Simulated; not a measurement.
# BeSe: dynamical quadrupoles

Aim: the second moment of the charge that a moving atom induces in BeSe. The cell was relaxed beforehand at this level; its volume lies 0.7 % over that of the starting entry.

Calculated with an electronic-structure code; DFT LDA, scalar-relativistic, plane waves, norm-conserving pseudopotentials.

The database entry behind the starting cell differs from later determinations by our own check (about 1.3 % short), so it need not match the best structure at ambient conditions.

## 1. Set-up

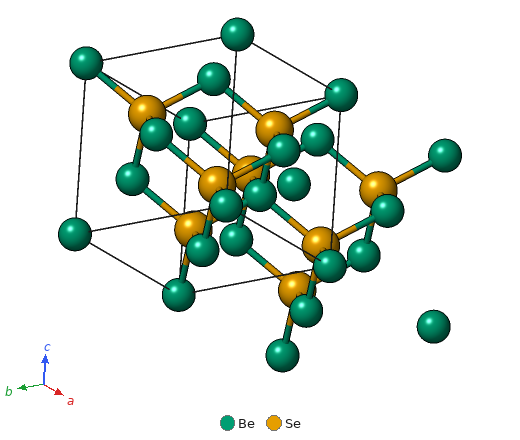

Start, viewed from a free direction; beryllium teal, selenium orange. 2×1×1 cells are drawn. This picture shows the conventional cell, with its axes. Bonds to atoms that aren't drawn are left out. Some periodic images of atoms are drawn too.

As a file:

```cif
data_structure
_symmetry_space_group_name_H-M 'F-43m'
_symmetry_Int_Tables_number 216
_cell_length_a 5.0820
_cell_length_b 5.0820
_cell_length_c 5.0820
_cell_angle_alpha 90.000
_cell_angle_beta 90.000
_cell_angle_gamma 90.000
_cell_volume 131.25
loop_
_atom_site_label
_atom_site_type_symbol
_atom_site_symmetry_multiplicity
_atom_site_Wyckoff_symbol
_atom_site_fract_x
_atom_site_fract_y
_atom_site_fract_z
_atom_site_occupancy
Be1 Be 4 a 0.00000 0.00000 0.00000 1
Se1 Se 4 c 0.25000 0.25000 0.25000 1
```

## 2. Tight relaxation

The runs that follow take small differences, which need a base closer to rest than an ordinary relaxation gives.

input.yaml reads:

```yaml
crystal:
  lattice:
    - [0.0, 2.5410002865, 2.5410002865]
    - [2.5410002865, 0.0, 2.5410002865]
    - [2.5410002865, 2.5410002865, 0.0]
  atoms:
    - { symbol: Be, position: [0.0, 0.0, 0.0] }
    - { symbol: Se, position: [0.75, 0.75, 0.75] }
kpoints:
  mp_grid: { grid: [10, 10, 10] }
hamiltonian:
  xc: lda
  pseudopotentials: { kind: nc }
scf:
  occupations: { method: fixed }
output:
  forces: true
  stress: true
  eigenvalues: true
relax:
  adjacent_minimum: "off"
  f_tol: 0.001
  max_steps: 60
  cell: { stress_tol: 0.01 }
```

Launch:

```bash
$ dft run input.yaml --threads 4 --pin off --max-ram 9216MiB --backend cpu --events-out ev --progress --plain --runs-dir out
```

Numbers of over 12 decimals in the logs are rounded to 6 here.

What it wrote:

```text
Engine: dft, x86_64-unknown-linux-gnu
Pseudopotentials: kind: nc
Pseudopotential: Be, nc, valence charge 4, recommended cutoff 1197.300995 eV (normal), Be.nc.paw (PseudoDojo's, or run here from an input of PseudoDojo's)
Pseudopotential: Se, nc, valence charge 16, recommended cutoff 1170.089609 eV (normal), Se.nc.paw (PseudoDojo's, or run here from an input of PseudoDojo's)
Functional definition: SPW92
  exchange = slater_x
  correlation = pw_c
Crystal: 2 atoms, lattice volume = 32.813 Å³
Basis set: ecut = 1197.300995 eV, 3119 PW (Γ)
Bands: 14, of which v1, the nominal top of the filled ones, is band 10 counted from 1 (9 counted from 0)
Symmetry: 24 space group operations
Space group: F-43m (ITA 216), of the structure as read, at distance tolerance 3.2e-5 Å
k-points: 47 of 1000 (time reversal used)
Non-local potential: Be, projectors of the file, l = 0: 2, l = 1: 2
Non-local potential: Se, projectors of the file, l = 0: 2, l = 1: 2, l = 2: 2
Initial density: superposition of atomic densities (chi_scale 0.1, normalization cell, long waves kept (reshape's long-wave potential 0.00 eV rms))
Initial wavefunctions: pseudopotential atomic-orbital guess
Functional: x = slater, c = lda
SCF iter   1: F=—  HF=-3675.834540 eV  |F-HF|=—  |Δ(HF+E_count)|=         —  Δρ=4.82e-2  dr2=8.68e-1  ethr=3.10e-3  ⟨swp⟩=5.0  Hψ=3495  notcnv=0  defer=76
preconditioner: auto → none  [insulator: Δε(μ)=2.453 eV  Ē_g=12.170 eV  n_scr=14 (ndim 8)  ℏωp=18.3 eV  f_vac=0.000  ε∞_Penn≈3.3]
SCF iter   2: F=—  HF=-3675.518585 eV  |F-HF|=—  |Δ(HF+E_count)|=   3.16e-1  Δρ=1.71e-2  dr2=7.99e-2  ethr=3.10e-3  ⟨swp⟩=3.0  Hψ=1245  notcnv=0  defer=81
SCF iter   3: F=—  HF=-3675.495656 eV  |F-HF|=—  |Δ(HF+E_count)|=   2.29e-2  Δρ=5.05e-3  dr2=3.89e-3  ethr=4.00e-4  ⟨swp⟩=2.6  Hψ=959  notcnv=0  defer=87
SCF iter   4: F=—  HF=-3675.495114 eV  |F-HF|=—  |Δ(HF+E_count)|=   5.41e-4  Δρ=1.42e-3  dr2=2.07e-4  ethr=1.94e-5  ⟨swp⟩=3.2  Hψ=1064  notcnv=0  defer=88
SCF iter   5: F=—  HF=-3675.495135 eV  |F-HF|=—  |Δ(HF+E_count)|=   2.10e-5  Δρ=7.29e-5  dr2=4.41e-7  ethr=1.04e-6  ⟨swp⟩=1.0  Hψ=662  notcnv=0  defer=87
SCF iter   6: F=—  HF=-3675.495203 eV  |F-HF|=—  |Δ(HF+E_count)|=   6.75e-5  Δρ=1.60e-5  dr2=2.73e-8  ethr=5.00e-10  ⟨swp⟩=9.1  Hψ=4052  notcnv=0
SCF iter   7: F=-3675.495203 eV  HF=-3675.495203 eV  |F-HF|=9.04e-10  |Δ(HF+E_count)|=   5.16e-9  Δρ=3.81e-6  dr2=1.26e-9  ethr=1.36e-10  ⟨swp⟩=2.9  Hψ=2395  notcnv=0
SCF 1 converged in 7 iterations: F = -3675.495203 eV  dr2 = 1.26e-9
relax step   1: F+E_penalty+E_count = -3675.49520279 eV  Δ(F+E_penalty+E_count) = +0.000e0 eV  max|allowed force component| = 1.850e-16 eV/Å  Δτ_max = 0.0000 Å  P = +0.004 GPa  Ω = 32.813 Å³  (7 SCF iters, dr2 threshold 1.00e-7 eV, accepted)
Initial density: handed on by an earlier stage of this run
Initial wavefunctions: pseudopotential atomic-orbital guess (no wavefunctions were taken with the density)
iter 1 solved again at ethr=1.43e-7 eV; its pass at ethr=3.10e-3 eV (dr2=2.87e-5 eV) is discarded
SCF iter   1: F=—  HF=-3675.495136 eV  |F-HF|=—  |Δ(HF+E_count)|=         —  Δρ=4.11e-6  dr2=1.42e-9  ethr=1.43e-7  ⟨swp⟩=3.1  Hψ=5420  notcnv=0  defer=87
eigensolver tolerance schedule: the retry pair's looser diagonalisation over-reported the residual by 20194.31 of it (diagonalisation noise at 14.23 of the residual, at the tolerance the schedule requests for it); recorded, not acted on — ethr = c·dr2/N_el stays at c = 1.0e-1
preconditioner: auto → none  [insulator: Δε(μ)=2.406 eV  Ē_g=12.297 eV  n_scr=14 (ndim 8)  ℏωp=18.3 eV  f_vac=0.011  ε∞_Penn≈3.2]
SCF iter   2: F=—  HF=-3675.495203 eV  |F-HF|=—  |Δ(HF+E_count)|=   6.73e-5  Δρ=1.20e-6  dr2=1.69e-10  ethr=7.10e-12  ⟨swp⟩=3.0  Hψ=1373  notcnv=0  defer=78
SCF iter   3: F=—  HF=-3675.495203 eV  |F-HF|=—  |Δ(HF+E_count)|=  5.32e-11  Δρ=2.33e-7  dr2=1.36e-11  ethr=8.43e-13 (applied; sched 1.00e-12)  ⟨swp⟩=2.9  Hψ=1055  notcnv=0  defer=78
SCF iter   4: F=-3675.495203 eV  HF=-3675.495203 eV  |F-HF|=1.82e-12  |Δ(HF+E_count)|=  3.64e-12  Δρ=7.85e-8  dr2=6.40e-13  ethr=1.00e-12  ⟨swp⟩=8.6  Hψ=4357  notcnv=0
SCF 2 converged in 4 iterations: F = -3675.495203 eV  dr2 = 6.40e-13
relax step   2: F+E_penalty+E_count = -3675.49520279 eV  Δ(F+E_penalty+E_count) = -2.451e-10 eV  max|allowed force component| = 1.665e-16 eV/Å  Δτ_max = 0.0000 Å  P = +0.004 GPa  Ω = 32.813 Å³  stress off target by 3.83e-3 GPa  SCF on the basis re-selected at this cell (its energy is not comparable with the rows above)  (4 SCF iters)
basis re-selected at this cell: Δ(F+E_penalty+E_count) = -2.451e-10 eV, ΔP = -0.000 GPa vs the last step (what re-selecting the basis moved, of the pressure what is left beyond the Pulay correction that the steps carried, after the strain that the cell walked since its last selection, with what the two solves' SCF thresholds leave and, on support functions, any second-order correction that the steps lacked; it is no  [...]
SCF converged after 4 iterations
Free energy (F): -3675.495203 eV
Harris-Foulkes:  -3675.495203 eV  (|F-HF|=1.82e-12)
Internal energy: -3675.495203 eV  (E = F + TS)
E sigma→0 (E₀):  -3675.495203 eV
Fermi energy:    7.783894 eV
--- Per-component energies (eV) ---
  E_band       = -553.150995
  E_kinetic    = 2364.800901
  E_local      = -2847.280536  (includes V_loc(G=0)·N_el)
  E_nonlocal   = -1609.351461
  E_hartree    = 1041.847808
  E_xc         = -713.308505
  E_vxc        = -545.015521  (∫ρ·V_xc dr)
  E_ewald      = -1912.203409
  E_smearing   = -0.000000  (= −TS)
  E_closure    = 0.000000  (closes the sum)
  Σ components = -3675.495203   (vs F -3675.495203, Δ=0.00e0)
--- Forces (eV/Å), atoms counted from 1 ---
  atom   1  Be    -0.00000000     0.00000000    -0.00000000
  atom   2  Se     0.00000000     0.00000000     0.00000000
  max |Σ_I F_I| component: 2.59e-16 eV/Å
--- Stress (GPa, compression-positive) ---
        0.003828       0.000000      -0.000000
        0.000000       0.003828       0.000000
        0.000000       0.000000       0.003828
  P = ⅓ Tr σ = 0.0038 GPa (0.038 kbar)
--- Band table (eV; the first three rows and the last of 47) ---
  k-point 0: bands = [... 6 lower, -6.2921, 7.7839, 7.7839, 7.7839, 12.2174, 12.7435, 12.7435, 12.7435]
  k-point 1: bands = [... 6 lower, -6.1887, 6.8263, 7.6335, 7.6335, 12.3459, 12.9905, 12.9905, 13.5985]
  k-point 2: bands = [... 6 lower, -5.8950, 5.0923, 7.2987, 7.2987, 12.3166, 13.4848, 13.4848, 15.3864]
  k-point 46: bands = [... 6 lower, -4.3518, 3.1129, 3.9581, 4.3429, 13.0051, 14.3409, 15.8669, 16.8262]
--- Relaxed structure (1 steps of the walk, 1 accepted, 1 SCFs on fresh bases) ---
  F+E_penalty+E_count = -3675.49520279 eV   max|allowed force component| = 1.665e-16 eV/Å   (the final SCF, on the basis selected at the relaxed cell)
  cell:  # Å, volume = 32.8129 Å³
    - [0.0, 2.5410002865, 2.5410002865]
    - [2.5410002865, 0.0, 2.5410002865]
    - [2.5410002865, 2.5410002865, 0.0]
  atoms:
    - { symbol: Be, position: [0.0, 0.0, 0.0] }
    - { symbol: Se, position: [0.75, 0.75, 0.75] }
```

The job ended after 12 s (4 threads of Intel Xeon at 2.50GHz (Skylake/Cascade Lake), shared host; peak memory 0.47 GiB).

Little changed from the start: no atom moved by 0.005 Å and no cell edge by 0.1 %.

This step gave:

```
free energy                         : -3675.4952 eV
pressure                            : 0.003828 GPa
energy per atom                     : -1837.7476 eV
volume per atom                     : 16.41 Å³/atom
VBM k                               : 0, 0, 0
CBM k                               : 0, -0.5, -0.5
gap on the ground-state mesh        : 2.406 eV
direct gap on the ground-state mesh : 4.433 eV
```

## 3. Dynamical quadrupoles

Beyond the dipole, a moving atom induces a quadrupole, which enters the long-range coupling of acoustic modes.

input.yaml, the sections that differ from step 2:

```yaml
output:
  eigenvalues: true
phonons:
  method: dfpt
  dielectric: true
  rigid_motions: translations
  dynamical_quadrupoles: true
# crystal, kpoints, hamiltonian, scf: as in step 2
# relax: removed
```

What it wrote:

```text
Engine: dft, x86_64-unknown-linux-gnu
Pseudopotentials: kind: nc
Pseudopotential: Be, nc, valence charge 4, recommended cutoff 1197.300995 eV (normal), Be.nc.paw (PseudoDojo's, or run here from an input of PseudoDojo's)
Pseudopotential: Se, nc, valence charge 16, recommended cutoff 1170.089609 eV (normal), Se.nc.paw (PseudoDojo's, or run here from an input of PseudoDojo's)
Functional definition: SPW92
  exchange = slater_x
  correlation = pw_c
Crystal: 2 atoms, lattice volume = 32.813 Å³
Basis set: ecut = 1197.300995 eV, 3119 PW (Γ), exchange–correlation on 90×90×90 points (8 copies of the dense FFT grid, shifted against one another)
Bands: 14, of which v1, the nominal top of the filled ones, is band 10 counted from 1 (9 counted from 0)
Symmetry: 24 space group operations
k-points: 171 of 1000 (irreducible under 4 space group operations, time reversal used)
Non-local potential: Be, projectors of the file, l = 0: 2, l = 1: 2
Non-local potential: Se, projectors of the file, l = 0: 2, l = 1: 2, l = 2: 2
Initial density: superposition of atomic densities (chi_scale 0.1, normalization cell, long waves kept (reshape's long-wave potential 0.00 eV rms))
Initial wavefunctions: pseudopotential atomic-orbital guess
Functional: x = slater, c = lda
SCF iter   1: F=—  HF=-3675.834544 eV  |F-HF|=—  |Δ(HF+E_count)|=         —  Δρ=4.82e-2  dr2=8.68e-1  ethr=3.10e-3  ⟨swp⟩=5.0  Hψ=12751  notcnv=0  defer=291
preconditioner: auto → none  [insulator: Δε(μ)=2.453 eV  Ē_g=12.170 eV  n_scr=14 (ndim 8)  ℏωp=18.3 eV  f_vac=0.000  ε∞_Penn≈3.3]
SCF iter   2: F=—  HF=-3675.518584 eV  |F-HF|=—  |Δ(HF+E_count)|=   3.16e-1  Δρ=1.71e-2  dr2=7.99e-2  ethr=3.10e-3  ⟨swp⟩=3.0  Hψ=4517  notcnv=0  defer=310
SCF iter   3: F=—  HF=-3675.495669 eV  |F-HF|=—  |Δ(HF+E_count)|=   2.29e-2  Δρ=5.05e-3  dr2=3.89e-3  ethr=4.00e-4  ⟨swp⟩=2.5  Hψ=3457  notcnv=0  defer=330
SCF iter   4: F=—  HF=-3675.495125 eV  |F-HF|=—  |Δ(HF+E_count)|=   5.44e-4  Δρ=1.42e-3  dr2=2.07e-4  ethr=1.94e-5  ⟨swp⟩=3.1  Hψ=3818  notcnv=0  defer=331
SCF iter   5: F=—  HF=-3675.495143 eV  |F-HF|=—  |Δ(HF+E_count)|=   1.86e-5  Δρ=7.31e-5  dr2=4.42e-7  ethr=1.04e-6  ⟨swp⟩=1.0  Hψ=2406  notcnv=0  defer=330
SCF iter   6: F=—  HF=-3675.495203 eV  |F-HF|=—  |Δ(HF+E_count)|=   5.94e-5  Δρ=1.62e-5  dr2=2.80e-8  ethr=2.21e-9  ⟨swp⟩=2.3  Hψ=4018  notcnv=0  defer=294
SCF iter   7: F=—  HF=-3675.495203 eV  |F-HF|=—  |Δ(HF+E_count)|=   5.56e-9  Δρ=3.98e-6  dr2=1.40e-9  ethr=1.40e-10  ⟨swp⟩=2.0  Hψ=3806  notcnv=0  defer=296
SCF iter   8: F=-3675.495203 eV  HF=-3675.495203 eV  |F-HF|=2.32e-11  |Δ(HF+E_count)|=  7.00e-10  Δρ=6.13e-7  dr2=3.28e-11  ethr=1.00e-12  ⟨swp⟩=10.5  Hψ=17129  notcnv=0
SCF 1 converged in 8 iterations: F = -3675.495203 eV  dr2 = 3.28e-11
NSCF: frozen V_eff on 2 k-points
DFPT response loops at Γ: preconditioner auto → none (the input reference at scf.mixing.eps_inf says where Resta's filter doesn't serve); β = 0.50; Broyden in place of MSR1
phonons.dynamical_quadrupoles, q = [0.0146, 0.0239, 0.0202]: solved on the whole k mesh, with every displacement of the atoms that it solves, because it does not carry the k mesh onto itself
NSCF: frozen V_eff on 2000 k-points
DFPT response loops at q = (0.014607, 0.023903, 0.020214) (fractional): mixed as the last ones told, above
phonons.dynamical_quadrupoles, q = [0.0292, 0.0478, 0.0404]: solved on the whole k mesh, with every displacement of the atoms that it solves, because it does not carry the k mesh onto itself
NSCF: frozen V_eff on 2000 k-points
DFPT response loops at q = (0.029214, 0.047805, 0.040428) (fractional): mixed as the last ones told, above
phonons.dynamical_quadrupoles, q = [0.0584, 0.0956, 0.0809]: solved on the whole k mesh, with every displacement of the atoms that it solves, because it does not carry the k mesh onto itself
NSCF: frozen V_eff on 2000 k-points
DFPT response loops at q = (0.058429, 0.095610, 0.080856) (fractional): mixed as the last ones told, above
```

Elapsed: 87 min, on 4 threads; peak memory 3.7 GiB.

The run was cut off at the time limit after its SCF cycle had converged; no result of it is taken.

The program's message: “Warning: RAYON_NUM_THREADS=4”

(Continued in part 2 of 2.)

[Launcher and loader lines and one remark on files are left out of these logs.]

[Logs are printed without paths, hosts, clocks, repeated set-up lines and the standing remarks that a program may print on its own settings, such as how far it seeks lower states.]

[Hosts, paths, dates, database ids (printed as entryN), source tags and the programs' standing remarks are cut or masked in the printed files.]
